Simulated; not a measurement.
# As (R-3m, 2 atoms in the cell): pressure against volume, fitted and tested on a withheld row

The database entry behind the starting cell differs from later determinations by our own check (old inner coordinate), so it need not match the best structure at ambient conditions.

System: As (R-3m, 2 atoms in the cell), 2 As in the cell. From the study “Phonons of As (R-3m, 2 atoms in the cell) against volume”.

Method: DFT LDA, scalar-relativistic, plane waves, PAW; PAW set soft_1. Settings shared by all rows: cutoff 420 eV, 15×15×15 k-mesh. The PAW files were made for PBE; the program adapts parts of them to the functional of the run, but their partial waves stay those of PBE, an approximation that was not tested in this session. Only the zone centre was solved, so an instability at another wavevector cannot show here.

Each row is one cell with its response, relaxed at fixed volume as far as symmetry leaves anything free; energies are extrapolated to zero smearing, and E0 is that at rest; shape and atoms are relaxed in each cell where symmetry leaves them free; all runs use 15×15×15 k points and Methfessel-Paxton smearing of 0.2 eV.

Computed values, one withheld:

| volume (Å³/atom) | pressure (GPa) |
| --- | --- |
| 18.336 | 8.08 |
| 18.743 | 6.02 |
| 19.151 | ? |
| 19.558 | 2.62 |
| 19.966 | 1.22 |
| 20.17 | 0.58 |
| 20.373 | 0.00 |
| 20.781 | -1.05 |
| 21.188 | -1.93 |
| 21.596 | -2.65 |

Choose a law, fit it, and give the withheld pressure (volume = 19.151 Å³/atom).

**Law.** The bulk modulus is B = −dP/d ln V, and it changes with volume, so the pressure is fitted as a parabola in u = ln(V/20.17). In symbols, P = c0 + c1 u + c2 u², with pressure in GPa.

**Fit.** Least squares on 9 rows gives c0 = 0.58052, c1 = -60.3364 and c2 = 191.098.

| volume (Å³/atom) | u | computed | fit | computed − fit |
| --- | --- | --- | --- | --- |
| 18.336 | -0.09533 | 8.08 | 8.069 | 0.011 |
| 18.743 | -0.073376 | 6.02 | 6.037 | -0.017 |
| 19.558 | -0.030812 | 2.62 | 2.621 | -0.001 |
| 19.966 | -0.010166 | 1.22 | 1.214 | 0.006 |
| 20.17 | 0 | 0.58 | 0.581 | -0.001 |
| 20.373 | 0.010014 | 0.00 | -0.005 | 0.005 |
| 20.781 | 0.029843 | -1.05 | -1.050 | 0.000 |
| 21.188 | 0.049239 | -1.93 | -1.927 | -0.003 |
| 21.596 | 0.068312 | -2.65 | -2.649 | -0.001 |

At V = 20.17, where u = 0, the slope gives B = −dP/d ln V = 60.3 GPa. The fit crosses zero pressure at u = 0.00993, V = 20.37 Å³/atom.

**Prediction.** At volume = 19.151 Å³/atom, u = -0.051841, so the law predicts 4.222 GPa. The computed value is 4.20 GPa, 0.022 below the prediction (0.5 % of it). The row lies between fitted rows, so this is an interpolation. The miss is 3.1 times the rms residual of the fit, 0.007.

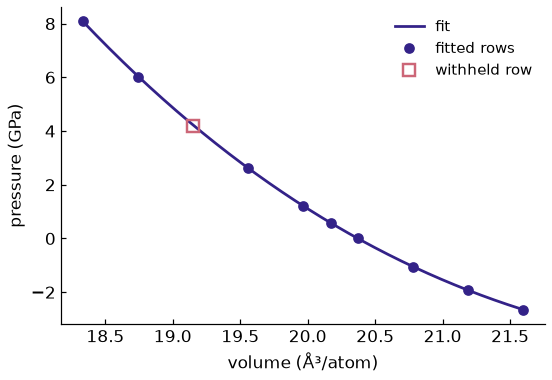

The rows, the fitted law and the withheld row.

Measured cost of this study's runs, whether or not they are used above (LDA, As, 2 atoms, k-mesh 15×15×15, cutoff 420 eV), all on 4 threads of AMD EPYC 7B13 (Zen 3), shared host:

| run | runs | wall time |
| --- | --- | --- |
| cell relaxation | 11 | 11 to 21 s each |
| DFPT phonons | 10 | 37 to 42 s each |

[Hosts, paths, dates, database ids (printed as entryN), source tags and the programs' standing remarks are cut or masked in the printed files.]
